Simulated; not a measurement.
# AlClO: crystal structure

AlClO (space group Pmmn, No. 59), with a = 3.139 Å, b = 3.638 Å and c = 8.288 Å. Cell and atoms were relaxed with PBEsol.

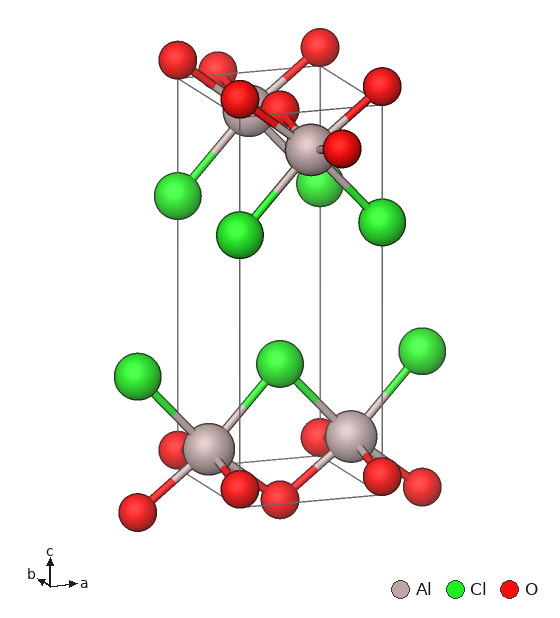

The frame is the conventional cell. Atoms beyond the cell are drawn where they complete the neighbours of those inside.

## Questions

1. How many Cl or O atoms surround each Al, and how far away?
2. And seen from Cl: to which atoms is it bound?

## Answers

1. Four O and two Cl, four at 1.87–1.98 Å and two at 2.30 Å.
2. To two Al.

The run says nothing on whether this crystal structure is the stable one.

The run (cell relaxation, PBEsol, AlClO, 6 atoms, k-mesh 9×7×4, cutoff 420 eV) took 62 s on 1 thread of Intel Xeon Platinum 8488C (Sapphire Rapids), shared host.
